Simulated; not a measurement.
## Geometry relaxation, with input and output: W₄S (part 1 of 2)

System: W₄S (slab, 5 atoms in the cell).
Method: DFT PBE, scalar-relativistic, plane waves, PAW, PAW set soft_1, no spin polarisation.

The structure derives from an entry of the Crystallography Open Database. The input holds or restrains some coordinates. Forces given for the steps count only the free coordinates. Figures and captions count atoms from 1; the log counts them from 0 in places.

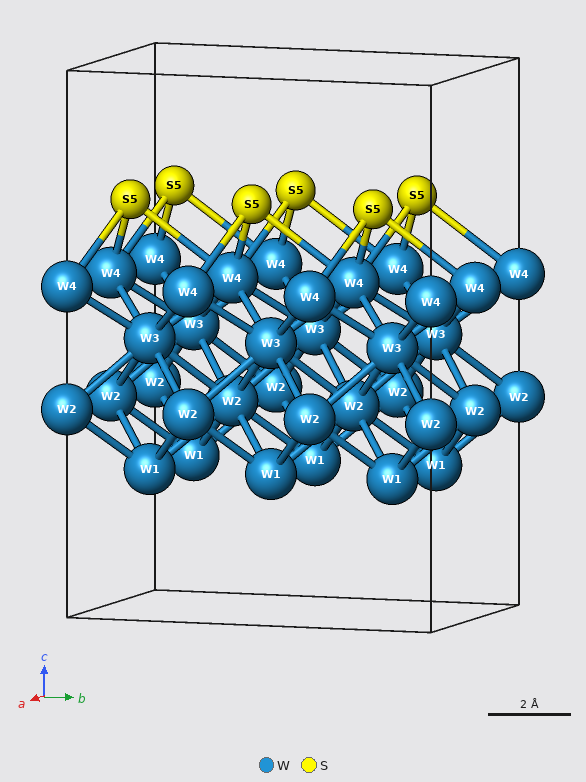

The starting structure (ball-and-stick view of the 2 × 3 repeat of the cell, with the vacuum cut short, seen slightly off an axis; atoms are numbered from 1 in the order of the input). An atom can appear more than once, as a periodic image.

**Results in brief**

- outcome: converged under the restraints of the input
- electrons treated: 62
- free energy: −42441.9625 eV
- work function, top face: 5.42 eV
- work function, bottom face: 4.20 eV
- Fermi energy: 4.700 eV
- gap on the k-point mesh: none (metallic)
- final volume: 204.16 Å³
- work function (upper face): 5.42 eV
- largest force (length of the vector) at the end, held atoms and coordinates included: 2.245 eV/Å
- hardware: 1 thread of Arm Neoverse V2, 24 GiB of memory available, shared host
- wall time: 43 s
- peak memory: 0.44 GiB

**Notes**

Warnings of the run: the exchange-correlation potential is rough where the density is thin. Spin–orbit coupling is left out, which matters for W.

**The input**
```yaml
crystal:
  lattice:
    - [3.1836991688, 0.0, 0.0]
    - [0.0, 3.1836991688, 0.0]
    - [0.0, 0.0, 20.1425775749]
  atoms:
    - { symbol: W, position: [0.5, 0.5, 0.1985843165] }
    - { symbol: W, position: [0.0, 0.0, 0.2776134069] }
    - { symbol: W, position: [0.5, 0.5, 0.35994518] }
    - { symbol: W, position: [0.0, 0.0, 0.4290700901] }
    - { symbol: S, position: [0.25, 0.25, 0.525396331] }
basis:
  ecutwfc: 420
kpoints:
  mp_grid: { grid: [8, 8, 1] }
hamiltonian:
  xc: pbe
  pseudopotentials: { kind: paw, paw: { folder: soft_1 } }
scf:
  occupations: { method: gaussian, width: 0.1 }
output:
  forces: true
  eigenvalues: true
  write_density: true
  write_potential: true
  elf: true
  volumetric_format: npy
relax:
  adjacent_minimum: "off"
  f_tol: 0.025
  max_steps: 16
  constraints: [{ sites: [0, 1, 2, 3] }, { sites: [4], fix: xy }]
efield:
  axis: 3
  dipole_correction: true
  ramp_width: 0.04
```

Launched with:
```bash
dft run input.yaml --threads 1 --pin off --max-ram 3072MiB --backend cpu --events-out ev --progress --plain --runs-dir out
```

**Log**
```
Engine: dft, aarch64-unknown-linux-gnu
Pseudopotentials: kind: paw
Pseudopotential: W, paw, valence charge 14, recommended cutoff 420 eV (normal), [file]
Pseudopotential: S, paw, valence charge 6, recommended cutoff 420 eV (normal), [file]
Functional definition: PBE
  parameter kappa = 0.804
  parameter beta = 0.06672455060314922
  exchange = pbe_x(kappa = kappa, mu = beta*pi^2/3)
  correlation = pbe_c(beta = beta)
Crystal: 5 atoms, lattice volume = 204.164 Å³
Basis set: ecut = 420 eV, 4027 PW (Γ), exchange–correlation on 48×48×270 points (8 copies of the dense FFT grid, shifted against one another)
Bands: 38, of which v1, the nominal top of the filled ones, is band 31 counted from 1 (30 counted from 0)
Symmetry: 2 space group operations
Space group: Cm (ITA 8), of the structure as read, at distance tolerance 5.9e-5 Å
k-points: 21 of 64 (time reversal used)
Non-local potential: W, projectors of the file, l = 0: 3, l = 1: 2, l = 2: 2, l = 3: 1
Non-local potential: S, projectors of the file, l = 0: 2, l = 1: 2, l = 2: 1
PAW form: soft (Blöchl's): semilocal exchange-correlation on the pseudo side does not see the compensation charge
PAW one-centre angular grid: W, 590 points (default); XC on 64 Gauss nodes
PAW one-centre angular grid: S, 110 points (default); XC on 64 Gauss nodes
Initial density: superposition of atomic densities (neutral atoms: chi_scale 0, normalization atom)
Initial wavefunctions: pseudopotential atomic-orbital guess
Functional: x = pbe(κ = 0.804, μ = 0.2195149727645171), c = pbe(β = 0.06672455060314922)
SCF iter   1: F=—  HF=-42444.726690 eV  |F-HF|=—  |Δ(HF+E_count)|=         —  Δρ=4.69e-2  dr2=3.04e1  ethr=3.10e-3  p=0.000 e·Å  D=5.60e-7 V/Å  ΔV_dip=-0.00 eV  dr2_dipole=2.49e0  V_vac-E_F(+/−)=6.85/6.85 eV  ⟨swp⟩=8.8  Hψ=3972  notcnv=0
efield: sawtooth ramp at fractional position 0.8420 (placed from the atoms, in the widest stretch of the axis that holds none; the zero of the levels goes with the place), width 0.0400; the density the first Hamiltonian is built on has a dipole p = 0.000 e·Å; the dipole correction subtracts the counter field D = 5.60e-7 V/Å, which shifts the + side's vacuum level by -0.00 eV against the − side's; the planar-averaged density in the ramp window peaks in size at 4.9e-7 e/Å³
preconditioner: auto → LDOS  [metal: Δε(μ)=0.034 eV  Ē_g=5.490 eV  σ=0.100 eV  W_gap=0.19  n_scr=42 (ndim 8)  ℏωp=14.2 eV  f_vac=0.500  D(μ)=3.68/eV (n_scr^D=10)  β→1.0]
SCF iter   2: F=—  HF=-42443.285021 eV  |F-HF|=—  |Δ(HF+E_count)|=    1.44e0  Δρ=3.34e-2  dr2=2.28e1  ethr=3.10e-3  p=-0.126 e·Å  D=-1.11e-1 V/Å  ΔV_dip=2.25 eV  dr2_dipole=3.56e0  V_vac-E_F(+/−)=4.90/2.65 eV  ⟨swp⟩=4.0  Hψ=1963  notcnv=0  defer=41
SCF iter   3: F=—  HF=-42442.004655 eV  |F-HF|=—  |Δ(HF+E_count)|=    1.28e0  Δρ=6.41e-3  dr2=5.40e-1  ethr=3.10e-3  p=-0.047 e·Å  D=-4.14e-2 V/Å  ΔV_dip=0.83 eV  dr2_dipole=2.62e-2  V_vac-E_F(+/−)=5.63/4.80 eV  ⟨swp⟩=3.9  Hψ=1762  notcnv=0  defer=37
SCF iter   4: F=—  HF=-42441.960422 eV  |F-HF|=—  |Δ(HF+E_count)|=   4.42e-2  Δρ=1.92e-3  dr2=2.45e-2  ethr=8.71e-4  p=-0.065 e·Å  D=-5.76e-2 V/Å  ΔV_dip=1.16 eV  dr2_dipole=6.25e-3  V_vac-E_F(+/−)=5.49/4.33 eV  ⟨swp⟩=2.2  Hψ=1139  notcnv=0  defer=39
SCF iter   5: F=—  HF=-42441.959802 eV  |F-HF|=—  |Δ(HF+E_count)|=   6.20e-4  Δρ=6.56e-4  dr2=3.68e-3  ethr=3.95e-5  p=-0.068 e·Å  D=-6.06e-2 V/Å  ΔV_dip=1.22 eV  dr2_dipole=6.28e-4  V_vac-E_F(+/−)=5.44/4.22 eV  ⟨swp⟩=2.1  Hψ=1127  notcnv=0  defer=39
SCF iter   6: F=—  HF=-42441.960064 eV  |F-HF|=—  |Δ(HF+E_count)|=   2.61e-4  Δρ=1.76e-4  dr2=1.21e-4  ethr=5.93e-6  p=-0.069 e·Å  D=-6.08e-2 V/Å  ΔV_dip=1.23 eV  dr2_dipole=1.83e-6  V_vac-E_F(+/−)=5.44/4.22 eV  ⟨swp⟩=2.5  Hψ=1178  notcnv=0  defer=39
SCF iter   7: F=—  HF=-42441.960081 eV  |F-HF|=—  |Δ(HF+E_count)|=   1.71e-5  Δρ=6.72e-5  dr2=3.40e-5  ethr=1.96e-7  p=-0.069 e·Å  D=-6.12e-2 V/Å  ΔV_dip=1.23 eV  dr2_dipole=1.07e-5  V_vac-E_F(+/−)=5.44/4.21 eV  ⟨swp⟩=3.5  Hψ=1647  notcnv=0  defer=39
SCF iter   8: F=-42441.960077 eV  HF=-42441.960086 eV  |F-HF|=9.37e-6  |Δ(HF+E_count)|=   5.13e-6  Δρ=2.77e-5  dr2=8.86e-6  ethr=2.52e-8  p=-0.069 e·Å  D=-6.13e-2 V/Å  ΔV_dip=1.24 eV  dr2_dipole=3.49e-6  V_vac-E_F(+/−)=5.44/4.20 eV  ⟨swp⟩=22.0  Hψ=8372  notcnv=0
SCF 1 converged in 8 iterations: F = -42441.960077 eV  dr2 = 8.86e-6
  greatest PAW one-centre occupation: 0.999 electrons in one spin orbital (limit 2), on the W atom at site 1 (counted from 0), in its partial waves of l = 0
relax step   1: F+E_penalty+E_count = -42441.96007679 eV  Δ(F+E_penalty+E_count) = +0.000e0 eV  max|allowed force component| = 2.508e-1 eV/Å  Δτ_max = 0.0000 Å  (8 SCF iters, dr2 threshold 1.56e-5 eV, accepted)
Initial density: handed on by an earlier stage of this run
Initial wavefunctions: those handed on with the density
iter 1 solved again at ethr=4.72e-6 eV; its pass at ethr=3.10e-3 eV (dr2=2.93e-3 eV) is discarded
SCF iter   1: F=—  HF=-42441.962966 eV  |F-HF|=—  |Δ(HF+E_count)|=         —  Δρ=7.72e-4  dr2=3.03e-3  ethr=4.72e-6  p=-0.069 e·Å  D=-6.13e-2 V/Å  ΔV_dip=1.24 eV  dr2_dipole=6.48e-6  V_vac-E_F(+/−)=5.44/4.20 eV  ⟨swp⟩=2.1  Hψ=2402  notcnv=0  defer=20
efield: sawtooth ramp at fractional position 0.8420 (handed on by an earlier solve), width 0.0400; the density the first Hamiltonian is built on has a dipole p = -0.069 e·Å; the dipole correction subtracts the counter field D = -6.13e-2 V/Å, which shifts the + side's vacuum level by +1.24 eV against the − side's; the planar-averaged density in the ramp window peaks in size at 6.3e-6 e/Å³
preconditioner: auto → LDOS  [metal: Δε(μ)=0.017 eV  Ē_g=5.133 eV  σ=0.100 eV  W_gap=0.09  n_scr=42 (ndim 8)  ℏωp=14.2 eV  f_vac=0.506  D(μ)=5.84/eV (n_scr^D=42)  β→1.0]
SCF iter   2: F=—  HF=-42441.962793 eV  |F-HF|=—  |Δ(HF+E_count)|=   1.74e-4  Δρ=5.29e-4  dr2=1.66e-3  ethr=4.72e-6  p=-0.068 e·Å  D=-5.99e-2 V/Å  ΔV_dip=1.21 eV  dr2_dipole=9.94e-5  V_vac-E_F(+/−)=5.41/4.20 eV  ⟨swp⟩=2.0  Hψ=1175  notcnv=0  defer=20
SCF iter   3: F=—  HF=-42441.962561 eV  |F-HF|=—  |Δ(HF+E_count)|=   2.32e-4  Δρ=1.23e-4  dr2=1.08e-4  ethr=2.67e-6  p=-0.068 e·Å  D=-6.05e-2 V/Å  ΔV_dip=1.22 eV  dr2_dipole=4.57e-6  V_vac-E_F(+/−)=5.42/4.20 eV  ⟨swp⟩=2.0  Hψ=1141  notcnv=0  defer=20
SCF iter   4: F=—  HF=-42441.962545 eV  |F-HF|=—  |Δ(HF+E_count)|=   1.60e-5  Δρ=2.29e-5  dr2=4.54e-6  ethr=1.74e-7  p=-0.068 e·Å  D=-6.03e-2 V/Å  ΔV_dip=1.22 eV  dr2_dipole=5.91e-7  V_vac-E_F(+/−)=5.42/4.20 eV  ⟨swp⟩=3.0  Hψ=1287  notcnv=0  defer=20
SCF iter   5: F=-42441.962545 eV  HF=-42441.962545 eV  |F-HF|=1.32e-7  |Δ(HF+E_count)|=   5.83e-8  Δρ=6.83e-6  dr2=2.38e-7  ethr=6.34e-9  p=-0.068 e·Å  D=-6.04e-2 V/Å  ΔV_dip=1.22 eV  dr2_dipole=1.91e-8  V_vac-E_F(+/−)=5.42/4.20 eV  ⟨swp⟩=18.6  Hψ=7622  notcnv=0
SCF 2 converged in 5 iterations: F = -42441.962545 eV  dr2 = 2.38e-7
relax step   2: F+E_penalty+E_count = -42441.96254495 eV  Δ(F+E_penalty+E_count) = -2.468e-3 eV  max|allowed force component| = 1.304e-2 eV/Å  Δτ_max = 0.0204 Å  (5 SCF iters, dr2 threshold 3.93e-6 eV, accepted)
iter 1 solved again at ethr=3.88e-10 eV; its pass at ethr=3.10e-3 eV (dr2=2.41e-7 eV) is discarded
SCF iter   1: F=—  HF=-42441.962549 eV  |F-HF|=—  |Δ(HF+E_count)|=         —  Δρ=6.90e-6  dr2=2.41e-7  ethr=3.88e-10  p=-0.068 e·Å  D=-6.04e-2 V/Å  ΔV_dip=1.22 eV  dr2_dipole=1.96e-8  V_vac-E_F(+/−)=5.42/4.20 eV  ⟨swp⟩=1.0  Hψ=2100  notcnv=0
efield: sawtooth ramp at fractional position 0.8420 (handed on by an earlier solve), width 0.0400; the density the first Hamiltonian is built on has a dipole p = -0.068 e·Å; the dipole correction subtracts the counter field D = -6.04e-2 V/Å, which shifts the + side's vacuum level by +1.22 eV against the − side's; the planar-averaged density in the ramp window peaks in size at 6.4e-6 e/Å³
preconditioner: auto → LDOS  [metal: Δε(μ)=0.016 eV  Ē_g=5.132 eV  σ=0.100 eV  W_gap=0.09  n_scr=42 (ndim 8)  ℏωp=14.2 eV  f_vac=0.506  D(μ)=5.83/eV (n_scr^D=42)  β→1.0]
SCF iter   2: F=—  HF=-42441.962545 eV  |F-HF|=—  |Δ(HF+E_count)|=   3.43e-6  Δρ=4.42e-6  dr2=1.37e-7  ethr=3.88e-10  p=-0.068 e·Å  D=-6.04e-2 V/Å  ΔV_dip=1.22 eV  dr2_dipole=2.11e-10  V_vac-E_F(+/−)=5.42/4.20 eV  ⟨swp⟩=2.3  Hψ=1345  notcnv=0
SCF iter   3: F=-42441.962545 eV  HF=-42441.962545 eV  |F-HF|=5.36e-9  |Δ(HF+E_count)|=   9.58e-9  Δρ=1.48e-6  dr2=9.94e-9  ethr=1.61e-10  p=-0.068 e·Å  D=-6.04e-2 V/Å  ΔV_dip=1.22 eV  dr2_dipole=6.13e-11  V_vac-E_F(+/−)=5.42/4.20 eV  ⟨swp⟩=11.0  Hψ=5818  notcnv=0
SCF 3 converged in 3 iterations: F = -42441.962545 eV  dr2 = 9.94e-9
relax step   3: F+E_penalty+E_count = -42441.96254513 eV  Δ(F+E_penalty+E_count) = -1.768e-7 eV  max|allowed force component| = 1.300e-2 eV/Å  Δτ_max = 0.0000 Å  (3 SCF iters, accepted)
```

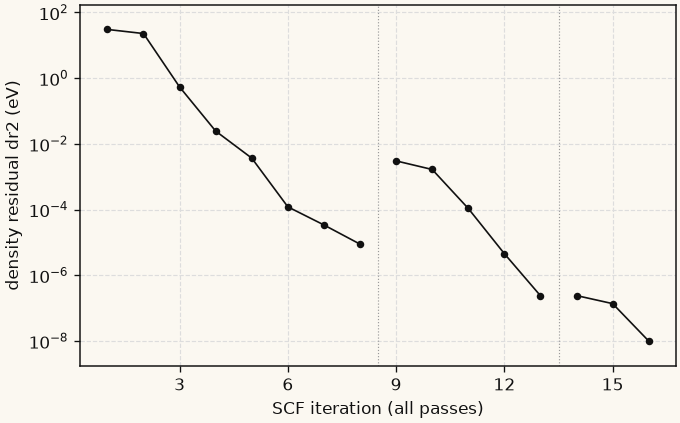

Convergence of the self-consistent field: density residual dr2 against the SCF iteration. The dotted lines part the SCF passes of the relaxation: geometry steps, rejected trials and re-solves on a re-selected basis. The passes take 8, 5 and 3 iterations.

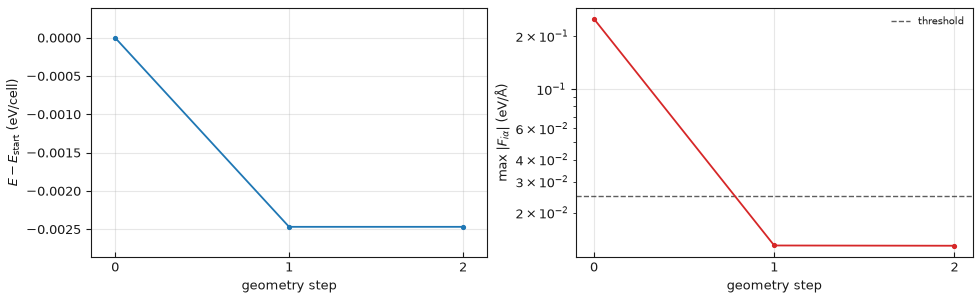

Progress of the restrained relaxation, step by step (the first geometry is step 0 here and step 1 in the log).
